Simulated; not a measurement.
## C$_{12}$H$_{8}$N$_{2}$Ru: geometry relaxation (part 1 of 2)

- system: C$_{12}$H$_{8}$N$_{2}$Ru (Ru(C5H4CN)2), multiplicity 3
- method: UKS PBE-D4/def2-SVP

The geometry: PBE-D4/def2-SVP start.

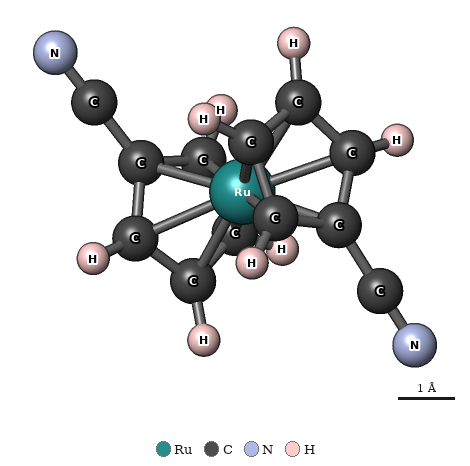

Fig. 1: The structure as given in the input (ball-and-stick view, seen at a tilt). Sticks mark near contacts.

Summary:

```tsv
quantity	value
outcome	converged
total energy	−18105.9490 eV
mean-field energy	−18105.1088 eV
dispersion energy	−0.8401 eV
⟨S²⟩	2.014
HOMO (either spin)	−3.99 eV
LUMO (either spin)	−5.07 eV
largest force (length of the vector) at the end	0.034 eV/Å
dipole moment	0.19 D
hardware	4 threads of Arm Neoverse V1, 23 GiB of memory available, shared host
wall time	86 s (CPU time 5.5 min)
peak memory	0.62 GiB
```

Input file:
```yaml
crystal:
  periodic: [false, false, false]
  atoms:
    - {symbol: Ru, position_ang: [-0.019932, 0.009019, -0.000064]}
    - {symbol: C, position_ang: [0.535971, 1.066314, 1.813354]}
    - {symbol: C, position_ang: [1.202573, 2.327548, 1.829197]}
    - {symbol: N, position_ang: [1.749650, 3.366615, 1.854135]}
    - {symbol: C, position_ang: [1.173311, -0.239488, 1.807171]}
    - {symbol: C, position_ang: [0.133518, -1.229237, 1.796920]}
    - {symbol: C, position_ang: [-1.140026, -0.553935, 1.790090]}
    - {symbol: C, position_ang: [-0.902879, 0.862727, 1.796474]}
    - {symbol: H, position_ang: [2.254473, -0.417381, 1.832952]}
    - {symbol: H, position_ang: [0.282562, -2.315932, 1.790900]}
    - {symbol: H, position_ang: [-2.123016, -1.040154, 1.784815]}
    - {symbol: H, position_ang: [-1.655811, 1.658942, 1.815817]}
    - {symbol: C, position_ang: [-0.433912, -1.112393, -1.812898]}
    - {symbol: C, position_ang: [-0.938656, -2.446679, -1.828175]}
    - {symbol: N, position_ang: [-1.355650, -3.544445, -1.852707]}
    - {symbol: C, position_ang: [0.966943, -0.726692, -1.799076]}
    - {symbol: C, position_ang: [1.021475, 0.707825, -1.792602]}
    - {symbol: C, position_ang: [-0.327365, 1.216353, -1.795636]}
    - {symbol: C, position_ang: [-1.232987, 0.101460, -1.804488]}
    - {symbol: H, position_ang: [1.815601, -1.419989, -1.817598]}
    - {symbol: H, position_ang: [1.935061, 1.314800, -1.782638]}
    - {symbol: H, position_ang: [-0.612873, 2.275216, -1.795180]}
    - {symbol: H, position_ang: [-2.328021, 0.139505, -1.830782]}
basis:
  gaussian: {orbitals: def2-SVP}
magnetization: {spin_polarized: true, initial_magnetization: 2}
hamiltonian: {xc: pbe, dispersion: d4}
scf: {lower_state_search: "off"}
output: {orbitals: {seedname: orbitals}}
relax: {f_tol: 0.03, max_steps: 70}
```

Launched with:
```bash
dft run in.yaml --threads 4 --pin off --events-out ev --progress --plain --max-ram 6963MiB
```

What the program printed:
```
Functional definition: PBE
  name "PBE"
  cite "Perdew, Burke & Ernzerhof, Phys. Rev. Lett. 77, 3865 (1996) doi:10.1103/PhysRevLett.77.3865"
  parent pbe
  parameter kappa = 0.804
  parameter beta = 0.06672455060314922
  exchange = pbe_x(kappa = kappa, mu = beta*pi^2/3)
  correlation = pbe_c(beta = beta)
these checks for a lower state are left out or cut short: stability, starts, cluster_reference, orbital_swaps, neighbouring_geometries, increment
3003 factors; their error is unknown
mean field evaluation 1: about -18083.9419 eV, gradient 6.3e1 eV
mean field evaluation 2: about -18034.5492 eV, gradient 1.2e2 eV
mean field evaluation 4: about -18102.9908 eV, gradient 1.7e1 eV
mean field evaluation 8: about -18104.3989 eV, gradient 8.7e-1 eV
mean field evaluation 16: about -18104.2401 eV, gradient 7.6e-2 eV
mean field evaluation 32: about -18104.2401 eV, gradient 5.8e-4 eV
mean field -18104.24009939 eV, -665.3185521579 hartree, gradient 5.5e-6 eV, S^2 2.009825; 0 other end points of the search recorded, 0 dependent functions left out
the calculation of the forces begins
reference -18104.24015522 eV, -665.3185542097 hartree; 56, 54 occupied and 211, 213 virtual orbitals, 3003 factors
relax step   1: F+E_penalty+E_count = -18105.12833893 eV  Δ(F+E_penalty+E_count) = +0.000e0 eV  max|allowed force component| = 2.019e0 eV/Å  Δτ_max = 0.0000 Å  (36 SCF iters, accepted)
these checks for a lower state are left out or cut short: stability, starts, cluster_reference, orbital_swaps, neighbouring_geometries, increment
3003 factors; their error is unknown
mean field -18104.85072045 eV, -665.3409920681 hartree, gradient 2.9e-6 eV, S^2 2.012074; 0 other end points of the search recorded, 0 dependent functions left out
the calculation of the forces begins
reference -18104.85077697 eV, -665.3409941449 hartree; 56, 54 occupied and 211, 213 virtual orbitals, 3003 factors
relax step   2: F+E_penalty+E_count = -18105.71020010 eV  Δ(F+E_penalty+E_count) = -5.819e-1 eV  max|allowed force component| = 4.475e-1 eV/Å  Δτ_max = 0.1750 Å  (43 SCF iters, accepted)
these checks for a lower state are left out or cut short: stability, starts, cluster_reference, orbital_swaps, neighbouring_geometries, increment
3003 factors; their error is unknown
mean field -18105.04247433 eV, -665.3480388930 hartree, gradient 2.7e-6 eV, S^2 2.014003; 0 other end points of the search recorded, 0 dependent functions left out
the calculation of the forces begins
reference -18105.04253193 eV, -665.3480410098 hartree; 56, 54 occupied and 211, 213 virtual orbitals, 3003 factors
relax step   3: F+E_penalty+E_count = -18105.88590427 eV  Δ(F+E_penalty+E_count) = -1.757e-1 eV  max|allowed force component| = 3.408e-1 eV/Å  Δτ_max = 0.1343 Å  (36 SCF iters, accepted)
these checks for a lower state are left out or cut short: stability, starts, cluster_reference, orbital_swaps, neighbouring_geometries, increment
3003 factors; their error is unknown
mean field evaluation 64: about -18105.2626 eV, gradient 2.0e-1 eV
mean field -18105.09217681 eV, -665.3498654257 hartree, gradient 2.5e-6 eV, S^2 2.014486; 0 other end points of the search recorded, 0 dependent functions left out
the calculation of the forces begins
reference -18105.09223474 eV, -665.3498675543 hartree; 56, 54 occupied and 211, 213 virtual orbitals, 3003 factors
relax step   4: F+E_penalty+E_count = -18105.93334119 eV  Δ(F+E_penalty+E_count) = -4.744e-2 eV  max|allowed force component| = 1.629e-1 eV/Å  Δτ_max = 0.1149 Å  (31 SCF iters, accepted)
these checks for a lower state are left out or cut short: stability, starts, cluster_reference, orbital_swaps, neighbouring_geometries, increment
3003 factors; their error is unknown
mean field -18105.10420295 eV, -665.3503073780 hartree, gradient 2.0e-6 eV, S^2 2.014386; 0 other end points of the search recorded, 0 dependent functions left out
the calculation of the forces begins
reference -18105.10426089 eV, -665.3503095073 hartree; 56, 54 occupied and 211, 213 virtual orbitals, 3003 factors
relax step   5: F+E_penalty+E_count = -18105.94501075 eV  Δ(F+E_penalty+E_count) = -1.167e-2 eV  max|allowed force component| = 5.875e-2 eV/Å  Δτ_max = 0.0775 Å  (31 SCF iters, accepted)
these checks for a lower state are left out or cut short: stability, starts, cluster_reference, orbital_swaps, neighbouring_geometries, increment
3003 factors; their error is unknown
mean field -18105.10663908 eV, -665.3503969041 hartree, gradient 1.3e-6 eV, S^2 2.014307; 0 other end points of the search recorded, 0 dependent functions left out
the calculation of the forces begins
reference -18105.10669699 eV, -665.3503990322 hartree; 56, 54 occupied and 211, 213 virtual orbitals, 3003 factors
relax step   6: F+E_penalty+E_count = -18105.94715031 eV  Δ(F+E_penalty+E_count) = -2.140e-3 eV  max|allowed force component| = 3.370e-2 eV/Å  Δτ_max = 0.0372 Å  (26 SCF iters, accepted)
these checks for a lower state are left out or cut short: stability, starts, cluster_reference, orbital_swaps, neighbouring_geometries, increment
3003 factors; their error is unknown
mean field -18105.10788152 eV, -665.3504425629 hartree, gradient 1.9e-6 eV, S^2 2.014306; 0 other end points of the search recorded, 0 dependent functions left out
the calculation of the forces begins
reference -18105.10793942 eV, -665.3504446907 hartree; 56, 54 occupied and 211, 213 virtual orbitals, 3003 factors
relax step   7: F+E_penalty+E_count = -18105.94816886 eV  Δ(F+E_penalty+E_count) = -1.019e-3 eV  max|allowed force component| = 6.201e-2 eV/Å  Δτ_max = 0.0432 Å  (25 SCF iters, accepted)
these checks for a lower state are left out or cut short: stability, starts, cluster_reference, orbital_swaps, neighbouring_geometries, increment
3003 factors; their error is unknown
mean field evaluation 96: about -18105.2826 eV, gradient 4.2e-2 eV
mean field -18105.10877215 eV, -665.3504752931 hartree, gradient 2.0e-6 eV, S^2 2.014346; 0 other end points of the search recorded, 0 dependent functions left out
the calculation of the forces begins
reference -18105.10883004 eV, -665.3504774206 hartree; 56, 54 occupied and 211, 213 virtual orbitals, 3003 factors
relax step   8: F+E_penalty+E_count = -18105.94890726 eV  Δ(F+E_penalty+E_count) = -7.384e-4 eV  max|allowed force component| = 2.598e-2 eV/Å  Δτ_max = 0.0526 Å  (25 SCF iters, accepted)
```

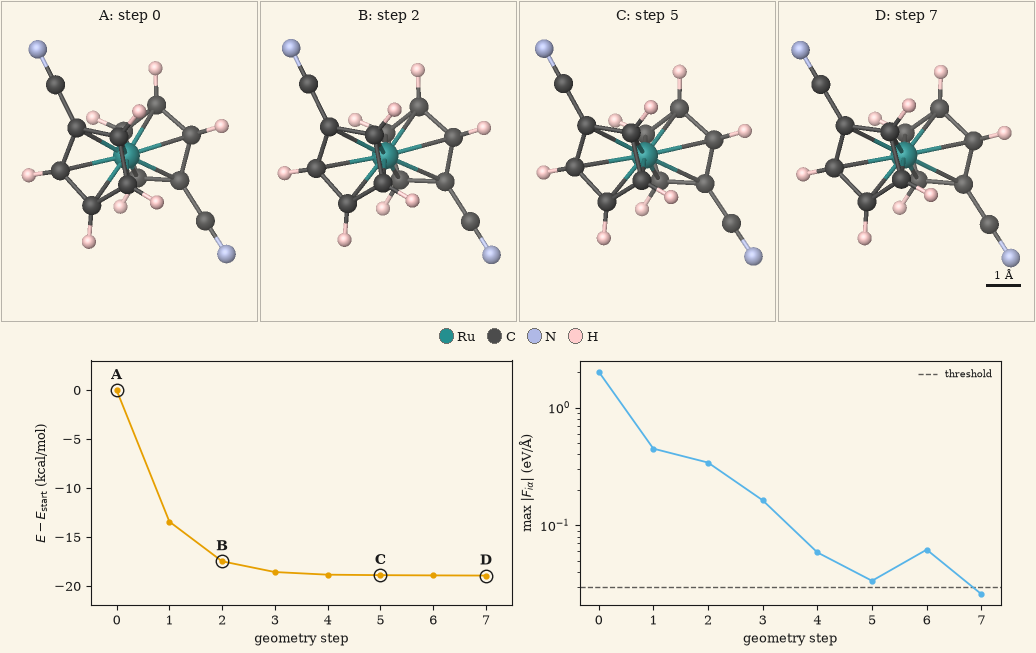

Fig. 2: Frames of the relaxation (ball-and-stick view, seen at a tilt) above the curves, on which the letters mark them (the first geometry is step 0 here and step 1 in the log).

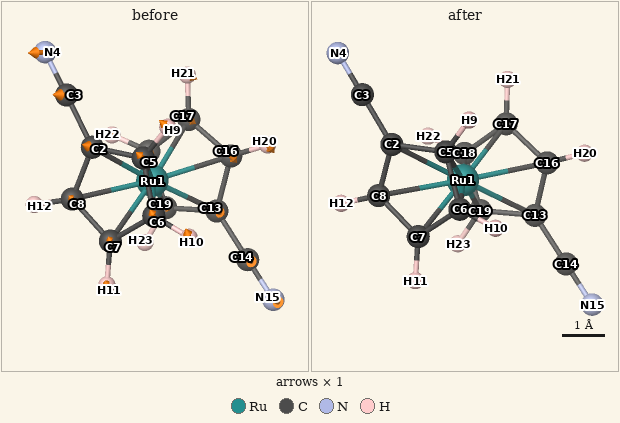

Fig. 3: Before (left) and after (right) the relaxation, at one scale (ball-and-stick view, seen at a tilt). The orange arrows give the displacements, at true length. The largest moves after the best rigid fit, 0.53 Å, are those of N4 and N15. Largest moves by element: N 0.53 Å, C 0.44 Å, H 0.29 Å, Ru 0.02 Å. Among the contacts that change: Ru1–C13 2.171 → 2.502 Å, Ru1–C16 2.180 → 2.302 Å, Ru1–C19 2.176 → 2.279 Å, Ru1–C17 2.188 → 2.211 Å. Among the angles that change: Ru1–C19–C13 70.3° → 81.0°, Ru1–C16–C13 70.2° → 80.2°, Ru1–C13–C19 70.6° → 64.1°. Over 7 geometry steps the energy falls by 18.9 kcal/mol. Largest force component: 2 eV/Å at the start, 0.026 eV/Å at the end. (Atoms are counted from 1 in the order of the input.)

```
Total energy: -18105.94896515 eV, -665.3813518163 hartree
Atom 0 at    -0.000718     0.000365    -0.000016 Å, force    -0.007545     0.003402    -0.000012 eV/Å
Atom 1 at     0.558522     1.216302     2.113636 Å, force    -0.014919    -0.021625     0.011941 eV/Å
Atom 2 at     1.163615     2.485953     2.240271 Å, force     0.008032     0.019111    -0.019839 eV/Å
Atom 3 at     1.669573     3.546147     2.346807 Å, force    -0.009825    -0.015691     0.003421 eV/Å
Atom 4 at     1.238279    -0.047637     1.939749 Å, force     0.009279     0.007080    -0.001321 eV/Å
Atom 5 at     0.254899    -1.099961     1.900405 Å, force    -0.021304     0.001880    -0.025984 eV/Å
Atom 6 at    -1.043524    -0.482728     1.869432 Å, force     0.022201     0.012221     0.010934 eV/Å
Atom 7 at    -0.846064     0.947959     1.891882 Å, force     0.005053    -0.004539     0.024373 eV/Å
Atom 8 at     2.325082    -0.188267     1.983845 Å, force    -0.005233     0.005627     0.007025 eV/Å
Atom 9 at     0.472998    -2.174951     1.918487 Å, force    -0.003490     0.004905     0.002211 eV/Å
Atom 10 at    -2.016049    -0.990387     1.873379 Å, force     0.007848    -0.001998    -0.001845 eV/Å
Atom 11 at    -1.640650     1.703891     1.908238 Å, force     0.008630    -0.003044    -0.000463 eV/Å
Atom 12 at    -0.529520    -1.229403    -2.113495 Å, force     0.006400     0.025472    -0.011968 eV/Å
Atom 13 at    -1.080705    -2.523396    -2.239856 Å, force    -0.009134    -0.018732     0.019810 eV/Å
Atom 14 at    -1.540480    -3.604443    -2.346158 Å, force     0.005309     0.017865    -0.003424 eV/Å
Atom 15 at     0.866931    -0.902661    -1.931809 Å, force     0.000831    -0.011648     0.001356 eV/Å
Atom 16 at     1.005463     0.531032    -1.895707 Å, force    -0.015671     0.014808     0.025835 eV/Å
```
